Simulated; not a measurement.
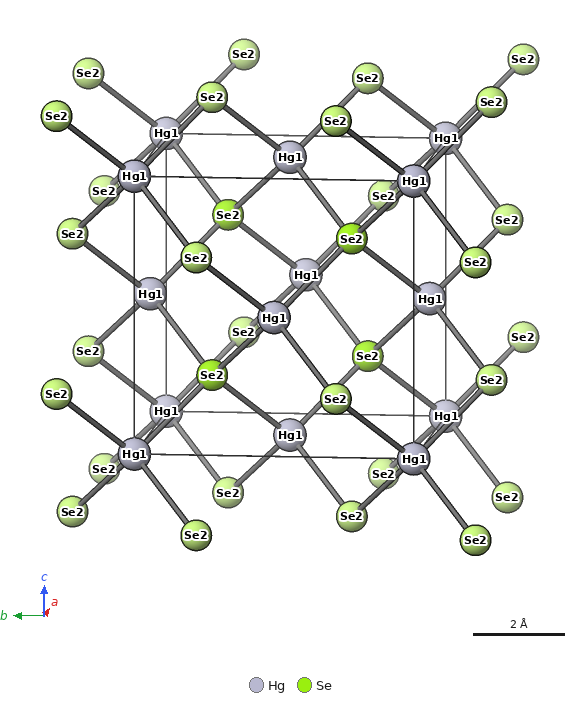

Fig. 1: The structure (ball-and-stick view of the cell 4 times as large as that of the calculation, set on its symmetry axes, seen at an oblique angle; neighbours outside the cell are drawn fainter; atoms are numbered from 1 in the order of the input). Near neighbours in the crystal (not all of them lie inside the picture): Hg has 4 Se at 2.68 Å; Se has 4 Hg at 2.68 Å.

## HgSe: single-point calculation (part 1 of 2)

HgSe (F-43m, 2 atoms in the cell), computed with DFT, HSE06, plane waves, PAW, no spin polarisation (unnamed code).

The structure derives from an entry of the Crystallography Open Database. The geometry comes from this level: r2SCAN (a point of a series of strains). Figures and captions count atoms from 1; the log counts them from 0 in places.

Input:
```yaml
crystal:
  lattice:
    - [0.0, 3.0926746572, 3.0926746572]
    - [3.0926746572, 0.0, 3.0926746572]
    - [3.0926746572, 3.0926746572, 0.0]
  atoms:
    - { symbol: Hg, position: [0.0, 0.0, 0.0] }
    - { symbol: Se, position: [0.25, 0.25, 0.25] }
kpoints:
  mp_grid: { grid: [6, 6, 6] }
  band_path:
    path:
      - [0.0, 0.0, 0.0]
      - [-0.5, -0.5, 0.0]
      - [-0.375, -0.375, 0.25]
      - [-0.375, 0.0, 0.375]
      - [0.0, 0.0, 0.5]
      - [-0.5, -0.25, 0.25]
    npoints: 1
hamiltonian:
  xc: hse06
scf:
  occupations: { method: fermi_dirac, width: 0.02 }
  n_extra_bands: 4
output:
  forces: true
  stress: true
  eigenvalues: true
  write_density: true
  write_potential: true
  elf: true
  volumetric_format: npy
```

Hardware: 4 threads of Arm Neoverse V1, 24 GiB of memory available, shared host.

Launch command:
```bash
dft run input.yaml --threads 4 --pin off --max-ram 4608MiB --backend cpu --events-out ev --progress --plain --runs-dir out
```

Output:
```
Warning: output.stress: scf.convergence.dr2_threshold = 1e-7 eV (the SCF's general default) is looser than the 2e-10 eV advised for a printed stress (1e-10 eV for each atom of the cell: 2). What an SCF threshold leaves in a stress goes as its square root, and in the free energy as the threshold itself, and one threshold admits the most on a small cell: of the crystals measured, under no hybrid functional and no lock of the moments, on runs that ended without the residual-converged pass, on stresses that held no estimate of that error, the worst erred by over 100 MPa in a component at 1e-7 eV an atom and by under 5 at 1e-10. Set scf.convergence.dr2_threshold to 2e-10 eV or tighter. The threshold is an SCF's pass mark: one that does not reach it within its budget of iterations ends unconverged, or closes short of it on a stop that the run arms, and scf.convergence.dr2_threshold's page says what that costs each kind of run
Warning: output.stress: scf.exx.energy_threshold = 1e-6 eV is looser than the 2e-8 eV advised for a stress under a hybrid functional (1e-8 eV for each atom of the cell: 2). Every SCF of the exchange loop can meet its threshold on dr2 while the loop round them stops early: no threshold on dr2 bounds what that leaves in the stress. Set scf.exx.energy_threshold to 2e-8 eV or tighter. The threshold is the loop's pass mark: a loop that does not reach it within its budget of cycles ends unconverged, and scf.exx.energy_threshold's page has the law
scf.n_extra_bands = 4 over 18 filled bands (N_el = 36.0): the run solves 22 bands
Engine: dft, aarch64-unknown-linux-gnu
Pseudopotentials: kind: paw
Pseudopotential: Hg, paw, valence charge 20, recommended cutoff 420 eV (normal), Hg.paw
Pseudopotential: Se, paw, valence charge 16, recommended cutoff 420 eV (normal), Se.paw
Functional definition: HSE06
  parameter a = 0.25
  parameter omega = 0.11/bohr
  exchange = pbe_x - a*pbe_x_sr(omega) + a*exact_x_sr(omega)
  correlation = pbe_c
Crystal: 2 atoms, lattice volume = 59.161 Å³
Basis set: ecut = 420 eV, 1139 PW (Γ), exchange–correlation on 60×60×60 points (8 copies of the dense FFT grid, shifted against one another)
Bands: 22, of which v1, the nominal top of the filled ones, is band 18 counted from 1 (17 counted from 0)
Symmetry: 24 space group operations
Space group: F-43m (ITA 216), of the structure as read, at distance tolerance 3.9e-5 Å
k-points: 16 of 216 (time reversal used)
Non-local potential: Hg, projectors of the file, l = 0: 3, l = 1: 2, l = 2: 2, l = 3: 1
Non-local potential: Se, projectors of the file, l = 0: 2, l = 1: 2, l = 2: 3, l = 3: 1
PAW form: soft (Blöchl's): semilocal exchange-correlation on the pseudo side does not see the compensation charge
PAW frozen core: Hg, regenerated for the run's functional, and the local potential with it (the file was generated under x = pbe(κ = 0.804, μ = 0.2195149727645171), c = pbe(β = 0.06672455060314922))
PAW frozen core: Se, regenerated for the run's functional, and the local potential with it (the file was generated under x = pbe(κ = 0.804, μ = 0.2195149727645171), c = pbe(β = 0.06672455060314922))
PAW one-centre angular grid: Hg, 590 points (default); XC on 64 Gauss nodes
PAW one-centre angular grid: Se, 590 points (default); XC on 64 Gauss nodes
Initial density: superposition of atomic densities (neutral atoms: chi_scale 0, normalization atom), corrected by the library's trained network
Initial wavefunctions: pseudopotential atomic-orbital guess
Functional: x = pbe(κ = 0.804, μ = 0.2195149727645171), c = pbe(β = 0.06672455060314922), warm-up for x = pbe(κ = 0.804, μ = 0.2195149727645171) + 0.25 (exact − pbe) at short range (hse, ω = 0.20786987370883472 Å⁻¹), c = pbe(β = 0.06672455060314922); HSE06 as pw.x's `hse` composes it (authors' and Libxc's form: `xc: wpbeh`)
SCF iter   1: F=—  HF=-19282.942072 eV  |F-HF|=—  |Δ(HF+E_count)|=         —  Δρ=2.39e-3  dr2=3.31e-3  ethr=1.77e-3  ⟨swp⟩=7.2  Hψ=1457  notcnv=0
preconditioner: auto → none  [insulator: Δε(μ)=0.775 eV  Ē_g=11.047 eV  σ=0.020 eV  W_gap=0.67  n_scr=14 (ndim 8)  ℏωp=20.5 eV  f_vac=0.209  D(μ)=0.31/eV (n_scr^D=0)]
iter 2 solved again at ethr=2.75e-7 eV; its pass at ethr=9.18e-6 eV (dr2=9.91e-5 eV) is discarded
SCF iter   2: F=—  HF=-19282.941268 eV  |F-HF|=—  |Δ(HF+E_count)|=   8.04e-4  Δρ=4.79e-4  dr2=9.94e-5  ethr=2.75e-7  ⟨swp⟩=4.0  Hψ=1707  notcnv=0  defer=1
SCF iter   3: F=—  HF=-19282.941347 eV  |F-HF|=—  |Δ(HF+E_count)|=   7.87e-5  Δρ=2.44e-4  dr2=2.35e-5  ethr=2.75e-7  ⟨swp⟩=3.1  Hψ=767  notcnv=0  defer=1
SCF iter   4: F=—  HF=-19282.941396 eV  |F-HF|=—  |Δ(HF+E_count)|=   4.86e-5  Δρ=9.80e-5  dr2=9.89e-6  ethr=6.52e-8  ⟨swp⟩=3.1  Hψ=805  notcnv=0
SCF iter   5: F=—  HF=-19282.941397 eV  |F-HF|=—  |Δ(HF+E_count)|=   1.35e-6  Δρ=1.30e-5  dr2=1.08e-7  ethr=2.75e-8  ⟨swp⟩=3.1  Hψ=781  notcnv=0
SCF iter   6: F=—  HF=-19282.941398 eV  |F-HF|=—  |Δ(HF+E_count)|=   4.47e-7  Δρ=5.92e-6  dr2=1.30e-8  ethr=3.01e-10  ⟨swp⟩=4.0  Hψ=919  notcnv=0
SCF iter   7: F=-19282.941398 eV  HF=-19282.941398 eV  |F-HF|=4.29e-10  |Δ(HF+E_count)|=   5.44e-8  Δρ=6.96e-7  dr2=2.44e-10  ethr=3.62e-11  ⟨swp⟩=3.8  Hψ=832  notcnv=0
SCF 1 converged in 7 iterations: F = -19282.941398 eV  dr2 = 2.44e-10
  greatest PAW one-centre occupation: 1.000 electrons in one spin orbital (limit 2), on the Hg atom at site 0 (counted from 0), in its partial waves of l = 0
Initial density: handed on by an earlier stage of this run
Initial wavefunctions: those handed on with the density
Functional: x = pbe(κ = 0.804, μ = 0.2195149727645171) + 0.25 (exact − pbe) at short range (hse, ω = 0.20786987370883472 Å⁻¹), c = pbe(β = 0.06672455060314922); HSE06 as pw.x's `hse` composes it (authors' and Libxc's form: `xc: wpbeh`)
Exchange kernel: α = 0.2500, screened, ω = 0.2079 Å⁻¹, Wigner–Seitz truncation, v(0) = 1046.8599 eV·Å³, q-mesh 6×6×6, nearest image of the exchange supercell L = 26.24 Å, pair-density grid 18×18×18, without the augmentation charges, whose exchange is taken in its separable form by FFT convolution over the k-point mesh (sized by the pseudopotential files, 24×24×24 at the most), smooth part of the exact exchange by density-matrix convolution
Frozen-core exchange: fock
iter 1 solved again at ethr=5.32e-5 eV; its pass at ethr=1.00e-1 eV (dr2=1.91e-2 eV) is discarded
SCF iter   1: F=—  HF=-19287.802755 eV  |F-HF|=—  |Δ(HF+E_count)|=         —  Δρ=7.35e-3  dr2=2.07e-2  ethr=5.32e-5  ⟨swp⟩=4.4  Hψ=1734  notcnv=0
preconditioner: auto → none  [insulator: Δε(μ)=1.396 eV  Ē_g=12.799 eV  σ=0.020 eV  W_gap=0.67  n_scr=14 (ndim 8)  ℏωp=20.5 eV  f_vac=0.207  D(μ)=0.31/eV (n_scr^D=0)]
SCF iter   2: F=—  HF=-19287.792235 eV  |F-HF|=—  |Δ(HF+E_count)|=   1.05e-2  Δρ=3.08e-3  dr2=2.78e-3  ethr=5.22e-5  ⟨swp⟩=3.0  Hψ=952  notcnv=0
SCF iter   3: F=—  HF=-19287.802819 eV  |F-HF|=—  |Δ(HF+E_count)|=   1.06e-2  Δρ=2.03e-3  dr2=9.94e-4  ethr=4.54e-6  ⟨swp⟩=3.2  Hψ=905  notcnv=0
SCF iter   4: F=—  HF=-19287.802592 eV  |F-HF|=—  |Δ(HF+E_count)|=   2.27e-4  Δρ=6.85e-4  dr2=1.38e-4  ethr=2.63e-6  ⟨swp⟩=3.0  Hψ=672  notcnv=0
SCF iter   5: F=—  HF=-19287.802585 eV  |F-HF|=—  |Δ(HF+E_count)|=   7.29e-6  Δρ=6.03e-5  dr2=2.97e-5  ethr=2.48e-7  ⟨swp⟩=3.1  Hψ=731  notcnv=0
SCF iter   6: F=-19287.802778 eV  HF=-19287.802785 eV  |F-HF|=7.56e-6  |Δ(HF+E_count)|=   2.00e-4  Δρ=1.52e-4  dr2=1.14e-5  ethr=9.92e-9  ⟨swp⟩=4.2  Hψ=1187  notcnv=0
SCF 2 stopped early in 6 iterations: F = -19287.802778 eV  dr2 = 1.14e-5
  greatest PAW one-centre occupation: 1.001 electrons in one spin orbital (limit 2), on the Hg atom at site 0 (counted from 0), in its partial waves of l = 0
hybrid outer 1: dexx = +1.269e-2 eV, tail = 1.05e-4 eV
Exchange kernel: α = 0.2500, screened, ω = 0.2079 Å⁻¹, Wigner–Seitz truncation, v(0) = 1046.8599 eV·Å³, q-mesh 6×6×6, nearest image of the exchange supercell L = 26.24 Å, pair-density grid 18×18×18, without the augmentation charges, whose exchange is taken in its separable form by FFT convolution over the k-point mesh (sized by the pseudopotential files, 24×24×24 at the most), smooth part of the exact exchange by density-matrix convolution
Frozen-core exchange: fock
SCF iter   1: F=—  HF=-19287.803027 eV  |F-HF|=—  |Δ(HF+E_count)|=         —  Δρ=6.36e-5  dr2=1.14e-6  ethr=1.45e-6  ⟨swp⟩=3.5  Hψ=743  notcnv=0
preconditioner: auto → none  [insulator: Δε(μ)=1.438 eV  Ē_g=12.742 eV  σ=0.020 eV  W_gap=0.67  n_scr=14 (ndim 8)  ℏωp=20.5 eV  f_vac=0.208  D(μ)=0.31/eV (n_scr^D=0)]
SCF iter   2: F=—  HF=-19287.803027 eV  |F-HF|=—  |Δ(HF+E_count)|=   2.36e-7  Δρ=2.26e-5  dr2=1.75e-7  ethr=2.98e-9  ⟨swp⟩=4.0  Hψ=1029  notcnv=0
SCF iter   3: F=—  HF=-19287.803027 eV  |F-HF|=—  |Δ(HF+E_count)|=   8.27e-9  Δρ=6.53e-6  dr2=8.64e-8  ethr=2.95e-10  ⟨swp⟩=3.0  Hψ=699  notcnv=0
SCF iter   4: F=—  HF=-19287.803028 eV  |F-HF|=—  |Δ(HF+E_count)|=   5.53e-7  Δρ=8.92e-6  dr2=5.13e-8  ethr=1.81e-11  ⟨swp⟩=4.2  Hψ=1263  notcnv=0
SCF iter   5: F=-19287.803028 eV  HF=-19287.803028 eV  |F-HF|=4.58e-10  |Δ(HF+E_count)|=   1.98e-8  Δρ=1.53e-6  dr2=1.36e-9  ethr=1.81e-11  ⟨swp⟩=3.4  Hψ=857  notcnv=0
SCF 3 converged in 5 iterations: F = -19287.803028 eV  dr2 = 1.36e-9
  Residual-converged pass: ⟨swp⟩=3.0  Hψ=666  notcnv=0  max |occ|·‖R‖ = 2.3e-6 eV (tolerance 2.4e-6 eV)  dr2=1.36e-9  dr2_onsite=4.50e-10  max |Δocc| = 4.1e-13
```

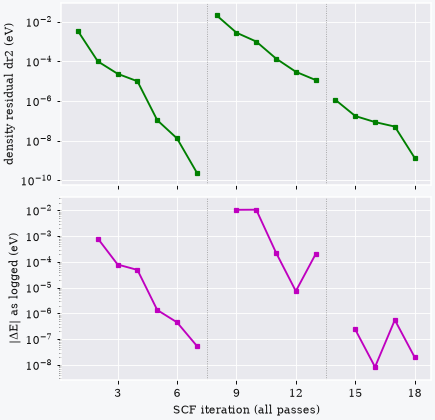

Fig. 2: Convergence of the self-consistent field: density residual dr2 and size of the energy change against the SCF iteration. The run starts with a semilocal functional; after that each stretch between dotted lines is one SCF of the hybrid functional between two exact rebuilds of the exchange operator by the outer loop. Early passes are stopped at a loose threshold. The passes take 7, 6 and 5 iterations.

```
hybrid outer 2: dexx = +7.642e-7 eV, tail = 3.25e-8 eV, Δε = 4.73e-3 eV (about 1.33e-4 eV left of the loop's levels)
NSCF: frozen V_eff on 6 k-points
hybrid SCF converged: 2 outer / 11 inner (+7 warm-up), last move |dexx| = 7.64e-7 eV, tail = 3.25e-8 eV
Stability not checked: this state was not tested for a lower state beside it, because the functional holds exact exchange (a hybrid, or Hartree-Fock), whose exchange loop this test does not read (fock_operator; see scf.lower_state_search)
Free energy (F): -19287.803028 eV
Frozen-core exchange: fock
Harris-Foulkes:  -19287.803028 eV  (|F-HF|=4.58e-10)
Internal energy: -19287.802674 eV  (E = F + TS)
E sigma→0 (E₀):  -19287.802851 eV
Entropy (-TS):   -0.000354 eV (-0.177 meV/atom)
Fermi energy:    7.543805 eV
--- Per-component energies (eV) ---
  E_band       = -992.175113
  E_kinetic    = 719.779928
  E_local      = -5900.032114  (includes V_loc(G=0)·N_el)
  E_nonlocal   = -520.328010
  E_hartree    = 2696.472823
  E_xc         = -258.507473
  E_vxc        = -284.988568  (∫ρ·V_xc dr)
  E_exx        = -145.950099  (= α·E_x^exact, valence–valence)
  E_paw        = -11777.954116  (= ΣΔE_a)
  E_vpaw       = -107.653517  (= ΣTr[D̂ρ^β])
  E_aug_tail   = 0.000340  (compensation charges beyond the density's cutoff)
  E_ewald      = -4098.380882
  E_core_change = -2.903073  (= ΣΔE_core)
  E_smearing   = -0.000354  (= −TS)
  E_closure    = 0.000001  (closes the sum)
  Σ components = -19287.803028   (vs F -19287.803028, Δ=-3.64e-12)
--- Forces (eV/Å), atoms counted from 1 ---
  atom   1  Hg     0.00000000    -0.00000000    -0.00000000
  atom   2  Se    -0.00000000     0.00000000     0.00000000
  max |Σ_I F_I| component: 4.63e-17 eV/Å
```

Cost: the HSE06 single point behind this (2 atoms in its input) needed 42 s of wall time on 4 threads of Arm Neoverse V1. The machine was shared, and the unnamed code was a development build.
